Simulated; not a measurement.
## Single-point calculation of C3AlN3

- system: C3AlN3 (Al(CN)3)
- method: RKS SVWN5/cc-pVTZ

Some settings of this run were made unusual or wrong on purpose. The geometry was changed on purpose from one at this level: PBE-D4/def2-SVP.

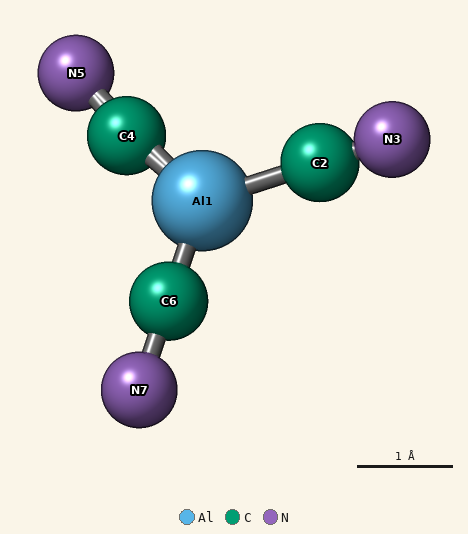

*The structure as given in the input (ball-and-stick view, seen at a tilt; atoms are numbered from 1 in the order of the input). Sticks mark near contacts.*

## Input
```yaml
crystal:
  periodic: [false, false, false]
  atoms:
    - {symbol: Al, position_ang: [-0.000410, 0.000748, 0.000204]}
    - {symbol: C, position_ang: [1.342246, 0.010778, -0.000085]}
    - {symbol: N, position_ang: [2.164899, 0.013175, 0.001572]}
    - {symbol: C, position_ang: [-0.682328, 0.992111, -0.008620]}
    - {symbol: N, position_ang: [-1.099036, 1.866734, -0.015218]}
    - {symbol: C, position_ang: [-0.566212, -1.001368, 0.010596]}
    - {symbol: N, position_ang: [-1.064797, -1.884751, 0.013306]}
basis:
  gaussian: {orbitals: cc-pVTZ}
hamiltonian: {xc: {name: SVWN5}}
scf: {lower_state_search: off}
```

Machine: 4 threads of Arm Neoverse V1, 23 GiB of memory available, shared host.

Run as:
```bash
dft run in.yaml --threads 4 --pin off --events-out ev --progress --plain --max-ram 4787MiB
```

## What the program printed
```
Functional definition: SVWN5
  name "SVWN5"
  cite "Dirac, Proc. Camb. Phil. Soc. 26, 376 (1930) doi:10.1017/S0305004100016108"
  cite "Slater, Phys. Rev. 81, 385 (1951) doi:10.1103/PhysRev.81.385"
  cite "Vosko, Wilk & Nusair, Can. J. Phys. 58, 1200 (1980) doi:10.1139/p80-159"
  exchange = slater_x
  correlation = vwn5_c
these checks for a lower state are left out or cut short: stability, starts, cluster_reference, orbital_swaps, neighbouring_geometries, increment
1290 factors; their error is unknown
mean field evaluation 1: about -13992.1003 eV, gradient 1.4e2 eV
mean field evaluation 2: about -13899.3913 eV, gradient 2.3e2 eV
mean field evaluation 4: about -14027.2823 eV, gradient 2.4e1 eV
mean field evaluation 8: about -14028.3108 eV, gradient 6.7e-1 eV
mean field evaluation 16: about -14028.2865 eV, gradient 1.9e-4 eV
mean field -14028.28645579 eV, -515.5300185362 hartree, gradient 3.6e-6 eV, S^2 0.000000; 0 other end points of the search recorded, 0 dependent functions left out
reference -14028.28649420 eV, -515.5300199477 hartree; 26, 26 occupied and 188, 188 virtual orbitals, 1290 factors
Total energy: -14028.28649420 eV, -515.5300199477 hartree
Checks for a lower state left out: stability, starts, cluster_reference, orbital_swaps, neighbouring_geometries, increment
```

## What the run reported

```tsv
quantity	value
outcome	converged
total energy	−14028.2865 eV
wall time	0.9 s (CPU time 3 s)
peak memory	0.42 GiB
```

## Diagnosis

A setting was made wrong on purpose: squeeze. The run converged all the same; its numbers are those of the faulty input and shouldn't be used.
